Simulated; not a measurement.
# Ta2C (001): surface energy and levels

The task, for Ta2C: relax the bulk, then compute energy, relaxation and work function or band edges of the (001) face.

Method: DFT r2SCAN, scalar-relativistic, plane waves, PAW.

## (1) Starting point

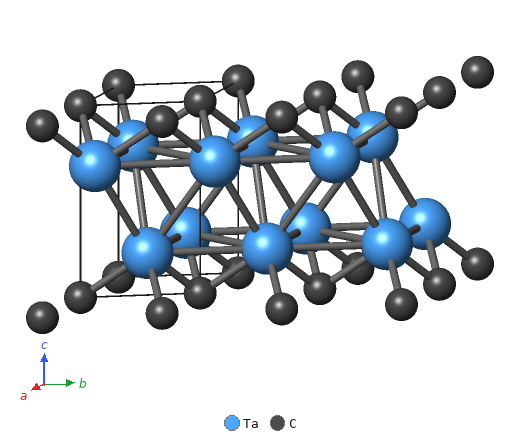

Start, viewed slightly off an axis; tantalum blue, carbon dark grey. 2×3×1 cells are drawn. Atoms on the faces are drawn again on the opposite ones.

Coordinates:

```
CELL_PARAMETERS angstrom
3.10590 0.00000 0.00000
-1.55295 2.68979 0.00000
0.00000 0.00000 4.94640
ATOMIC_POSITIONS crystal
Ta 0.33333 0.66667 0.25201
Ta 0.66667 0.33333 0.74799
C 0.00000 0.00000 0.00000
```

Source of the structure: the Crystallography Open Database.

## (2) A first look at the start

input.yaml reads:

```yaml
crystal:
  lattice:
    - [3.1059007354, 0.0, 0.0]
    - [-1.5529503677, 2.6897889385, 0.0]
    - [0.0, 0.0, 4.9464]
  atoms:
    - { symbol: Ta, position: [0.3333333333, 0.6666666667, 0.25201] }
    - { symbol: Ta, position: [0.6666666667, 0.3333333333, 0.74799] }
    - { symbol: C, position: [0.0, 0.0, 0.0] }
basis:
  ecutwfc: 500
kpoints:
  mp_grid: { grid: [6, 6, 4] }
hamiltonian:
  xc: r2scan
scf:
  occupations: { method: gaussian, width: 0.1 }
output:
  forces: true
  stress: true
  eigenvalues: true
```

The run is started by

```bash
$ dft run input.yaml --threads 1 --pin off --max-ram 2560MiB --backend cpu --events-out ev --progress --plain --runs-dir out
```

Standard output, shortened:

```text
[...]
SCF converged after 7 iterations
Free energy (F): -20142.404255 eV
[...]
E sigma→0 (E₀):  -20142.402435 eV
Entropy (-TS):   -0.003639 eV (-1.213 meV/atom)
Fermi energy:    18.589154 eV
[...]
--- Forces (eV/Å), atoms counted from 1 ---
  atom   1  Ta     0.00000000     0.00000000     0.45399776
  atom   2  Ta     0.00000000    -0.00000000    -0.45399776
  atom   3  C      0.00000000     0.00000000     0.00000000
[...]
--- Stress (GPa, compression-positive) ---
        1.031262       0.000000       0.000000
        0.000000       1.031262      -0.000000
        0.000000      -0.000000       0.673915
  P = ⅓ Tr σ = 0.9121 GPa (9.121 kbar)
--- Band table (eV; the first three rows and the last of 24) ---
  k-point 0: bands = ["-51.2832", "-51.2096", "-17.6284", "-16.9153", "-16.9153", "-16.8026", "-16.8026", "-16.7151", "4.6228", "11.3121", "14.6358", "14.6358", "15.0406", "18.5336", "19.0626", "19.0626", "19.7135", "19.7135", "21.0331"]
[...]
```

Run time: 2.5 s. Hardware: 1 thread of Intel Xeon Platinum 8488C (Sapphire Rapids), shared host; peak memory 0.45 GiB.

The probe gives pressure 0.9 GPa, largest force 0.45 eV/Å, gap on this mesh none (metal). The gap decides the next run's mesh: 18×18×8 points.

## (3) Full relaxation

Changes to input.yaml since step 2:

```diff
@@ -12,3 +12,3 @@
 kpoints:
-  mp_grid: { grid: [6, 6, 4] }
+  mp_grid: { grid: [18, 18, 8] }
 hamiltonian:
@@ -21 +21,10 @@
   eigenvalues: true
+  write_density: true
+  write_potential: true
+  elf: true
+  volumetric_format: npy
+relax:
+  adjacent_minimum: "off"
+  f_tol: 0.005
+  max_steps: 80
+  cell: { stress_tol: 0.05 }
```

The run is started by

```bash
$ dft run input.yaml --threads 1 --pin off --max-ram 2560MiB --backend cpu --events-out ev --progress --plain --runs-dir out
```

Standard output:

```text
Warning: RAYON_NUM_THREADS=1 ignored (pool sized by the plan → 1); use --threads N
Engine: dft, x86_64-unknown-linux-gnu
Pseudopotentials: kind: paw
Pseudopotential: Ta, paw, valence charge 13, recommended cutoff 500 eV (meta_gga), Ta.paw
Pseudopotential: C, paw, valence charge 4, recommended cutoff 500 eV (meta_gga), C.paw
Functional definition: r2SCAN
  parameter k0 = 0.174
  parameter k1 = 0.065
  parameter a1 = 4.9479
  exchange = r2scan_x(k0 = k0, k1 = k1, a1 = a1)
  correlation = r2scan_c
Crystal: 3 atoms, lattice volume = 41.323 Å³
Basis set: ecut = 500 eV, 1087 PW (Γ), exchange–correlation on 96×96×160 points (64 copies of the dense FFT grid, shifted against one another)
Bands: 19, of which v1, the nominal top of the filled ones, is band 15 counted from 1 (14 counted from 0)
Symmetry: 12 space group operations
Space group: P-3m1 (ITA 164), of the structure as read, at distance tolerance 3.5e-5 Å
k-points: 266 of 2592
Non-local potential: Ta, projectors of the file, l = 0: 3, l = 1: 2, l = 2: 2, l = 3: 1
Non-local potential: C, projectors of the file, l = 0: 2, l = 1: 2, l = 2: 1
PAW form: soft (Blöchl's): semilocal exchange-correlation on the pseudo side does not see the compensation charge
PAW frozen core: Ta, regenerated for the run's functional (the file was generated under x = pbe(κ = 0.804, μ = 0.2195149727645171), c = pbe(β = 0.06672455060314922))
PAW frozen core: C, regenerated for the run's functional (the file was generated under x = pbe(κ = 0.804, μ = 0.2195149727645171), c = pbe(β = 0.06672455060314922))
PAW one-centre angular grid: Ta, 590 points (default); XC on 160 Gauss nodes
PAW one-centre angular grid: C, 302 points (default); XC on 239 of its mesh's 2573 points in the sphere
Initial density: superposition of atomic densities (neutral atoms: chi_scale 0, normalization atom), corrected by the library's trained network
Initial wavefunctions: pseudopotential atomic-orbital guess
Functional: x = r2scan, c = r2scan; τ floored in thin density (d = 2e-4 eV/Å³)
SCF iter   1: F=—  HF=-20142.339517 eV  |F-HF|=—  |Δ(HF+E_count)|=         —  Δρ=9.48e-3  dr2=2.64e-2  dr2_τ=1.87e-1  ethr=1.77e-3  ⟨swp⟩=5.4  Hψ=24458  notcnv=0
preconditioner: auto → Kerker (q_TF=auto, 2.586 Å⁻¹)  [metal: Δε(μ)=0.005 eV  Ē_g=7.635 eV  σ=0.100 eV  W_gap=0.03  n_scr=10 (ndim 8)  ℏωp=21.6 eV  f_vac=0.000  D(μ)=0.71/eV (n_scr^D=2)]
SCF iter   2: F=—  HF=-20142.398429 eV  |F-HF|=—  |Δ(HF+E_count)|=   5.89e-2  Δρ=6.53e-3  dr2=1.25e-2  dr2_τ=8.02e-4  ethr=8.80e-5  ⟨swp⟩=2.1  Hψ=10227  notcnv=0  defer=1
SCF iter   3: F=—  HF=-20142.400209 eV  |F-HF|=—  |Δ(HF+E_count)|=   1.78e-3  Δρ=1.69e-3  dr2=2.00e-3  dr2_τ=9.79e-5  ethr=4.18e-5  ⟨swp⟩=2.0  Hψ=6898  notcnv=0  defer=1
SCF iter   4: F=—  HF=-20142.399877 eV  |F-HF|=—  |Δ(HF+E_count)|=   3.31e-4  Δρ=5.75e-4  dr2=1.90e-4  dr2_τ=3.29e-5  ethr=6.66e-6  ⟨swp⟩=2.0  Hψ=6848  notcnv=0  defer=1
SCF iter   5: F=—  HF=-20142.399863 eV  |F-HF|=—  |Δ(HF+E_count)|=   1.40e-5  Δρ=1.73e-4  dr2=2.21e-5  dr2_τ=1.33e-6  ethr=6.34e-7  ⟨swp⟩=2.0  Hψ=6885  notcnv=0  defer=1
SCF iter   6: F=—  HF=-20142.399861 eV  |F-HF|=—  |Δ(HF+E_count)|=   2.31e-6  Δρ=3.26e-5  dr2=1.46e-6  dr2_τ=2.82e-8  ethr=7.38e-8  ⟨swp⟩=2.1  Hψ=6193  notcnv=0  defer=1
SCF iter   7: F=-20142.399861 eV  HF=-20142.399861 eV  |F-HF|=1.14e-8  |Δ(HF+E_count)|=   2.34e-7  Δρ=7.06e-6  dr2=3.03e-8  dr2_τ=1.27e-9  ethr=3.33e-10  ⟨swp⟩=8.4  Hψ=36477  notcnv=0
SCF 1 converged in 7 iterations: F = -20142.399861 eV  dr2 = 3.03e-8
relax step   1: F+E_penalty+E_count = -20142.39986090 eV  Δ(F+E_penalty+E_count) = +0.000e0 eV  max|allowed force component| = 2.428e-1 eV/Å  Δτ_max = 0.0000 Å  P = +1.048 GPa  Ω = 41.323 Å³  (7 SCF iters, dr2 threshold 1.00e-7 eV, accepted)
Crystal: 3 atoms, lattice volume = 40.829 Å³
Basis set: ecut = 500 eV, 1085 PW (Γ), exchange–correlation on 96×96×160 points (64 copies of the dense FFT grid, shifted against one another)
Initial density: handed on by an earlier stage of this run
Initial wavefunctions: those handed on with the density
iter 1 solved again at ethr=6.37e-5 eV; its pass at ethr=3.10e-3 eV (dr2=1.91e-2 eV) is discarded
SCF iter   1: F=—  HF=-20142.310956 eV  |F-HF|=—  |Δ(HF+E_count)|=         —  Δρ=4.51e-3  dr2=2.07e-2  dr2_τ=1.47e-1  ethr=6.37e-5  ⟨swp⟩=1.1  Hψ=32995  notcnv=0
preconditioner: auto → Kerker (q_TF=auto, 2.592 Å⁻¹)  [metal: Δε(μ)=0.017 eV  Ē_g=7.587 eV  σ=0.100 eV  W_gap=0.09  n_scr=10 (ndim 8)  ℏωp=21.7 eV  f_vac=0.000  D(μ)=0.61/eV (n_scr^D=2)]
SCF iter   2: F=—  HF=-20142.380096 eV  |F-HF|=—  |Δ(HF+E_count)|=   6.91e-2  Δρ=2.52e-3  dr2=5.74e-3  dr2_τ=1.01e-4  ethr=6.37e-5  ⟨swp⟩=2.0  Hψ=9200  notcnv=0
SCF iter   3: F=—  HF=-20142.379340 eV  |F-HF|=—  |Δ(HF+E_count)|=   7.56e-4  Δρ=7.06e-4  dr2=5.80e-4  dr2_τ=3.20e-5  ethr=1.91e-5  ⟨swp⟩=2.0  Hψ=6478  notcnv=0
SCF iter   4: F=—  HF=-20142.379247 eV  |F-HF|=—  |Δ(HF+E_count)|=   9.27e-5  Δρ=2.37e-4  dr2=5.49e-5  dr2_τ=8.48e-6  ethr=1.93e-6  ⟨swp⟩=2.0  Hψ=6927  notcnv=0
SCF iter   5: F=—  HF=-20142.379243 eV  |F-HF|=—  |Δ(HF+E_count)|=   3.77e-6  Δρ=1.09e-4  dr2=4.94e-6  dr2_τ=2.96e-7  ethr=1.83e-7  ⟨swp⟩=2.0  Hψ=6918  notcnv=0
SCF iter   6: F=-20142.379245 eV  HF=-20142.379245 eV  |F-HF|=1.54e-8  |Δ(HF+E_count)|=   1.77e-6  Δρ=1.95e-5  dr2=1.46e-7  dr2_τ=7.76e-9  ethr=1.00e-9  ⟨swp⟩=9.1  Hψ=40512  notcnv=0
SCF 2 converged in 6 iterations: F = -20142.379245 eV  dr2 = 1.46e-7
relax step   2: F+E_penalty+E_count = -20142.37924518 eV  Δ(F+E_penalty+E_count) = +2.062e-2 eV  max|allowed force component| = 6.061e-1 eV/Å  Δτ_max = 0.0304 Å  P = +2.974 GPa  Ω = 40.829 Å³  energy of the carried Pulay correction = +1.909e-4 eV  (6 SCF iters, dr2 threshold 3.00e-7 eV, rejected (line search))
Crystal: 3 atoms, lattice volume = 41.452 Å³
iter 1 solved again at ethr=4.29e-5 eV; its pass at ethr=3.10e-3 eV (dr2=1.29e-2 eV) is discarded
SCF iter   1: F=—  HF=-20142.357662 eV  |F-HF|=—  |Δ(HF+E_count)|=         —  Δρ=3.53e-3  dr2=1.33e-2  dr2_τ=8.86e-2  ethr=4.29e-5  ⟨swp⟩=1.1  Hψ=32931  notcnv=0
preconditioner: auto → Kerker (q_TF=auto, 2.585 Å⁻¹)  [metal: Δε(μ)=0.035 eV  Ē_g=7.597 eV  σ=0.100 eV  W_gap=0.19  n_scr=10 (ndim 8)  ℏωp=21.6 eV  f_vac=0.000  D(μ)=0.71/eV (n_scr^D=2)]
SCF iter   2: F=—  HF=-20142.402227 eV  |F-HF|=—  |Δ(HF+E_count)|=   4.46e-2  Δρ=1.83e-3  dr2=2.49e-3  dr2_τ=8.35e-5  ethr=4.29e-5  ⟨swp⟩=2.0  Hψ=8439  notcnv=0
SCF iter   3: F=—  HF=-20142.402099 eV  |F-HF|=—  |Δ(HF+E_count)|=   1.28e-4  Δρ=6.82e-4  dr2=5.43e-4  dr2_τ=1.97e-5  ethr=8.31e-6  ⟨swp⟩=2.2  Hψ=6010  notcnv=0
SCF iter   4: F=—  HF=-20142.402001 eV  |F-HF|=—  |Δ(HF+E_count)|=   9.77e-5  Δρ=2.05e-4  dr2=2.88e-5  dr2_τ=2.89e-6  ethr=1.81e-6  ⟨swp⟩=2.1  Hψ=6745  notcnv=0
SCF iter   5: F=—  HF=-20142.402002 eV  |F-HF|=—  |Δ(HF+E_count)|=   4.39e-7  Δρ=8.84e-5  dr2=4.61e-6  dr2_τ=1.99e-7  ethr=9.59e-8  ⟨swp⟩=2.0  Hψ=6849  notcnv=0
SCF iter   6: F=—  HF=-20142.402003 eV  |F-HF|=—  |Δ(HF+E_count)|=   7.61e-7  Δρ=2.41e-5  dr2=2.49e-7  dr2_τ=8.53e-9  ethr=1.54e-8  ⟨swp⟩=2.2  Hψ=7156  notcnv=0
SCF iter   7: F=—  HF=-20142.402003 eV  |F-HF|=—  |Δ(HF+E_count)|=   2.91e-7  Δρ=6.68e-6  dr2=3.53e-8  dr2_τ=8.51e-10  ethr=8.29e-10  ⟨swp⟩=2.5  Hψ=8151  notcnv=0
SCF iter   8: F=—  HF=-20142.402003 eV  |F-HF|=—  |Δ(HF+E_count)|=   3.08e-9  Δρ=1.70e-6  dr2=1.91e-9  dr2_τ=4.49e-11  ethr=1.18e-10  ⟨swp⟩=2.5  Hψ=7329  notcnv=0
SCF iter   9: F=—  HF=-20142.402003 eV  |F-HF|=—  |Δ(HF+E_count)|=  1.31e-10  Δρ=6.52e-7  dr2=2.46e-10  dr2_τ=5.09e-12  ethr=6.35e-12  ⟨swp⟩=2.5  Hψ=7387  notcnv=0
SCF iter  10: F=-20142.402003 eV  HF=-20142.402003 eV  |F-HF|=7.28e-12  |Δ(HF+E_count)|=  7.28e-12  Δρ=5.53e-8  dr2=1.34e-12  dr2_τ=6.60e-14  ethr=1.00e-12  ⟨swp⟩=4.9  Hψ=26290  notcnv=0
SCF 3 converged in 10 iterations: F = -20142.402003 eV  dr2 = 1.34e-12
relax step   3: F+E_penalty+E_count = -20142.40200284 eV  Δ(F+E_penalty+E_count) = -2.142e-3 eV  max|allowed force component| = 6.891e-3 eV/Å  Δτ_max = 0.0075 Å  P = -0.334 GPa  Ω = 41.452 Å³  energy of the carried Pulay correction = -4.939e-5 eV  (10 SCF iters, accepted)
Crystal: 3 atoms, lattice volume = 41.402 Å³
iter 1 solved again at ethr=1.44e-8 eV; its pass at ethr=3.10e-3 eV (dr2=4.33e-6 eV) is discarded
SCF iter   1: F=—  HF=-20142.402014 eV  |F-HF|=—  |Δ(HF+E_count)|=         —  Δρ=9.38e-5  dr2=3.71e-6  dr2_τ=4.23e-5  ethr=1.44e-8  ⟨swp⟩=3.0  Hψ=35916  notcnv=0
preconditioner: auto → Kerker (q_TF=auto, 2.586 Å⁻¹)  [metal: Δε(μ)=0.023 eV  Ē_g=7.584 eV  σ=0.100 eV  W_gap=0.13  n_scr=10 (ndim 8)  ℏωp=21.6 eV  f_vac=0.000  D(μ)=0.70/eV (n_scr^D=2)]
SCF iter   2: F=—  HF=-20142.402072 eV  |F-HF|=—  |Δ(HF+E_count)|=   5.80e-5  Δρ=7.99e-5  dr2=2.88e-6  dr2_τ=4.49e-8  ethr=1.24e-8  ⟨swp⟩=2.0  Hψ=9008  notcnv=0
SCF iter   3: F=—  HF=-20142.402072 eV  |F-HF|=—  |Δ(HF+E_count)|=   2.22e-7  Δρ=6.32e-5  dr2=2.25e-6  dr2_τ=3.73e-7  ethr=9.61e-9  ⟨swp⟩=2.0  Hψ=6921  notcnv=0
SCF iter   4: F=-20142.402072 eV  HF=-20142.402072 eV  |F-HF|=1.62e-7  |Δ(HF+E_count)|=   4.08e-7  Δρ=1.87e-5  dr2=2.11e-7  dr2_τ=4.55e-9  ethr=1.00e-9  ⟨swp⟩=7.8  Hψ=32529  notcnv=0
SCF 4 converged in 4 iterations: F = -20142.402072 eV  dr2 = 2.11e-7
relax step   4: F+E_penalty+E_count = -20142.40207176 eV  Δ(F+E_penalty+E_count) = -6.892e-5 eV  max|allowed force component| = 1.508e-3 eV/Å  Δτ_max = 0.0002 Å  P = +0.002 GPa  Ω = 41.402 Å³  energy of the carried Pulay correction = -3.035e-5 eV  (4 SCF iters, dr2 threshold 3.00e-7 eV, accepted)
Initial wavefunctions: pseudopotential atomic-orbital guess (no wavefunctions were taken with the density)
iter 1 solved again at ethr=2.04e-8 eV; its pass at ethr=3.10e-3 eV (dr2=6.13e-6 eV) is discarded
SCF iter   1: F=—  HF=-20142.402104 eV  |F-HF|=—  |Δ(HF+E_count)|=         —  Δρ=1.96e-5  dr2=2.15e-7  dr2_τ=2.59e-8  ethr=2.04e-8  ⟨swp⟩=3.7  Hψ=39950  notcnv=0
preconditioner: auto → Kerker (q_TF=auto, 2.586 Å⁻¹)  [metal: Δε(μ)=0.023 eV  Ē_g=7.583 eV  σ=0.100 eV  W_gap=0.13  n_scr=10 (ndim 8)  ℏωp=21.6 eV  f_vac=0.000  D(μ)=0.70/eV (n_scr^D=2)]
SCF iter   2: F=—  HF=-20142.402103 eV  |F-HF|=—  |Δ(HF+E_count)|=   2.45e-7  Δρ=7.20e-6  dr2=2.98e-8  dr2_τ=3.01e-9  ethr=7.17e-10  ⟨swp⟩=2.0  Hψ=6391  notcnv=0
SCF iter   3: F=—  HF=-20142.402103 eV  |F-HF|=—  |Δ(HF+E_count)|=   2.74e-9  Δρ=1.96e-6  dr2=2.37e-9  dr2_τ=5.30e-11  ethr=9.93e-11  ⟨swp⟩=2.0  Hψ=6448  notcnv=0
SCF iter   4: F=—  HF=-20142.402103 eV  |F-HF|=—  |Δ(HF+E_count)|=  2.76e-10  Δρ=4.11e-7  dr2=6.59e-11  dr2_τ=1.35e-11  ethr=7.90e-12  ⟨swp⟩=2.0  Hψ=6920  notcnv=0
SCF iter   5: F=-20142.402103 eV  HF=-20142.402103 eV  |F-HF|=7.28e-12  |Δ(HF+E_count)|=  1.09e-11  Δρ=9.26e-8  dr2=4.56e-12  dr2_τ=3.71e-13  ethr=1.00e-12  ⟨swp⟩=7.0  Hψ=24419  notcnv=0
SCF 5 converged in 5 iterations: F = -20142.402103 eV  dr2 = 4.56e-12
relax step   5: F+E_penalty+E_count = -20142.40210339 eV  Δ(F+E_penalty+E_count) = -3.162e-5 eV  max|allowed force component| = 1.934e-3 eV/Å  Δτ_max = 0.0000 Å  P = +0.001 GPa  Ω = 41.402 Å³  stress off target by 3.54e-2 GPa  SCF on the basis re-selected at this cell (its energy is not comparable with the rows above)  (5 SCF iters)
basis re-selected at this cell: Δ(F+E_penalty+E_count) = -3.162e-5 eV, ΔP = -0.001 GPa vs the last step (what re-selecting the basis moved, of the pressure what is left beyond the Pulay correction that the steps carried, after the strain that the cell walked since its last selection, with what the two solves' SCF thresholds leave and, on support functions, any second-order correction that the steps lacked; it is no measure of the basis error at this ecutwfc). This SCF's stress stands 3.54e-2 GPa from its target on what of the cell is left free (relax.cell.stress_tol is 5.00e-2 GPa) and its largest allowed force component is 1.93e-3 eV/Å (relax.f_tol is 5.00e-3 eV/Å): within both
SCF converged after 5 iterations
Free energy (F): -20142.402103 eV
Harris-Foulkes:  -20142.402103 eV  (|F-HF|=7.28e-12)
Internal energy: -20142.398592 eV  (E = F + TS)
E sigma→0 (E₀):  -20142.400348 eV
Entropy (-TS):   -0.003511 eV (-1.170 meV/atom)
Fermi energy:    18.502625 eV
--- Per-component energies (eV) ---
  E_band       = -220.242343
  E_kinetic    = 823.311366
  E_local      = -1185.539091  (includes V_loc(G=0)·N_el)
  E_nonlocal   = 54.687978
  E_hartree    = 410.077719
  E_xc         = -457.658789
  E_vxc        = -510.858537  (∫ρ·V_xc dr)
  E_paw        = -16946.575320  (= ΣΔE_a)
  E_vpaw       = -247.498928  (= ΣTr[D̂ρ^β])
  E_aug_tail   = 0.000162  (compensation charges beyond the density's cutoff)
  E_vtau       = 25.499248  (kinetic-family band-sum trace: ∫τ·v_τ [+ j·A + Jᵃ·Aᵃ] dr)
  E_ewald      = -2839.165283
  E_core_change = -1.537334  (= ΣΔE_core)
  E_smearing   = -0.003511  (= −TS)
  E_closure    = 0.000000  (closes the sum)
  Σ components = -20142.402103   (vs F -20142.402103, Δ=0.00e0)
--- Forces (eV/Å), atoms counted from 1 ---
  atom   1  Ta     0.00000000    -0.00000000    -0.00193359
  atom   2  Ta     0.00000000     0.00000000     0.00193359
  atom   3  C      0.00000000     0.00000000     0.00000000
  max |Σ_I F_I| component: 1.85e-17 eV/Å
--- Stress (GPa, compression-positive) ---
        0.019866      -0.000000      -0.000000
       -0.000000       0.019866      -0.000000
       -0.000000      -0.000000      -0.035388
  P = ⅓ Tr σ = 0.0014 GPa (0.014 kbar)
--- Band table (eV; the first three rows and the last of 266) ---
  k-point 0: bands = ["-51.3302", "-51.2565", "-17.6695", "-16.9625", "-16.9625", "-16.8484", "-16.8484", "-16.7600", "4.6173", "11.3186", "14.6649", "14.6649", "14.9909", "18.5211", "19.0224", "19.0224", "19.6765", "19.6765", "20.9416"]
  k-point 1: bands = ["-51.3274", "-51.2593", "-17.6370", "-16.9583", "-16.9583", "-16.8526", "-16.8526", "-16.7969", "4.6823", "11.1825", "14.6219", "14.6219", "15.1250", "18.3130", "18.8996", "18.8996", "19.7994", "19.7994", "21.2115"]
  k-point 2: bands = ["-51.3195", "-51.2672", "-17.5440", "-16.9463", "-16.9463", "-16.9009", "-16.8646", "-16.8646", "4.8474", "10.8588", "14.5254", "14.5254", "15.4880", "17.8357", "18.6011", "18.6011", "20.2985", "20.2985", "21.7210"]
  k-point 265: bands = ["-51.2496", "-51.2496", "-17.4862", "-17.4862", "-17.3588", "-17.3285", "-16.9191", "-16.9191", "6.5632", "12.4513", "12.4513", "14.0225", "16.7401", "17.0930", "17.0930", "19.9344", "20.9746", "20.9746", "23.7341"]
--- Relaxed structure (4 steps of the walk, 3 accepted, 1 SCFs on fresh bases) ---
  F+E_penalty+E_count = -20142.40210339 eV   max|allowed force component| = 1.934e-3 eV/Å   (the final SCF, on the basis selected at the relaxed cell)
  cell:  # Å, volume = 41.4025 Å³
    - [3.110164456295635, -4.613867517398378e-34, 1.2498319798693787e-19]
    - [-1.5550822281478176, 2.693481429099436, -6.249159899346893e-20]
    - [1.9904592683054233e-19, 0.0, 4.942298946547562]
  atoms:
    - { symbol: Ta, position: [0.33333333333333326, 0.6666666666666665, 0.253563579234975] }
    - { symbol: Ta, position: [0.6666666666666666, 0.33333333333333326, 0.7464364207650249] }
    - { symbol: C, position: [2.5412146131473786e-35, 7.160152667833988e-35, 0.0] }
```

Wall time 81 s (1 thread of Intel Xeon Platinum 8488C (Sapphire Rapids), shared host); peak memory 0.67 GiB.

Step by step:

```
step  energy from step 1 (eV/cell)  largest force component (eV/Å)  pressure (GPa)  volume (Å³)
   1                        0.0000                          0.2428            1.05        41.32
   2                        0.0206                          0.6061            2.97        40.83
   3                       -0.0021                          0.0069           -0.33        41.45
   4                       -0.0022                          0.0015            0.00        41.40
   5                       -0.0022                          0.0019            0.00        41.40
```

Step 1 is the start. Step 5 repeats the geometry before it on a plane-wave basis chosen anew for that cell, so its energy need not be comparable with the rows above. Step 2 was tried and not accepted.

|  | before | after | change |
| --- | --- | --- | --- |
| a (Å) | 3.106 | 3.110 | +0.1 % |
| b (Å) | 3.106 | 3.110 | +0.1 % |
| c (Å) | 4.946 | 4.942 | -0.1 % |
| volume (Å³/atom) | 13.77 | 13.80 | +0.2 % |
| shortest distance (Å) | 2.184 | 2.190 | +0.3 % |
| space group (0.01 Å) | P-3m1 | P-3m1 | same |

Forces and stress were held to the start's 12 operations: a distortion of lower symmetry was not tested.

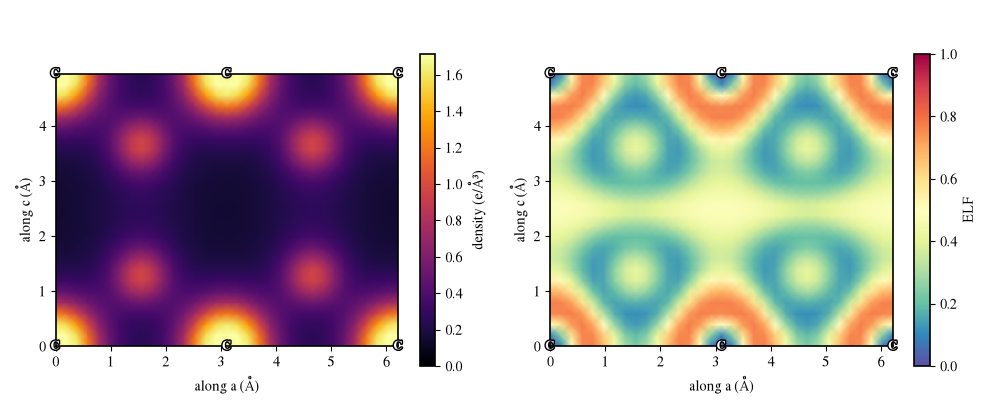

Density (left) and ELF (right) in a lattice plane of the grid's cell (edges 3.11 and 4.94 Å, at 0.000 of the third edge), which holds C. Only atoms in the plane are labelled. Both are smooth fields of the valence electrons: close to the nuclei they are not physical.

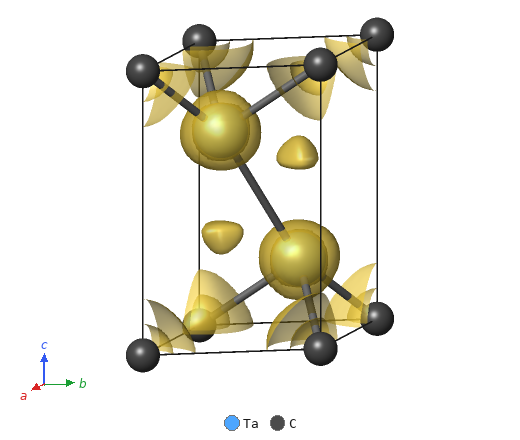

Surface of ELF = 0.70, drawn in one cell.

Maxima of ELF outside the ion cores: 0.78 in the shell around C, 0.7 Å from C; 0.76 between the atoms, 1.7 Å from Ta.

(Continued in part 2 of 3.)
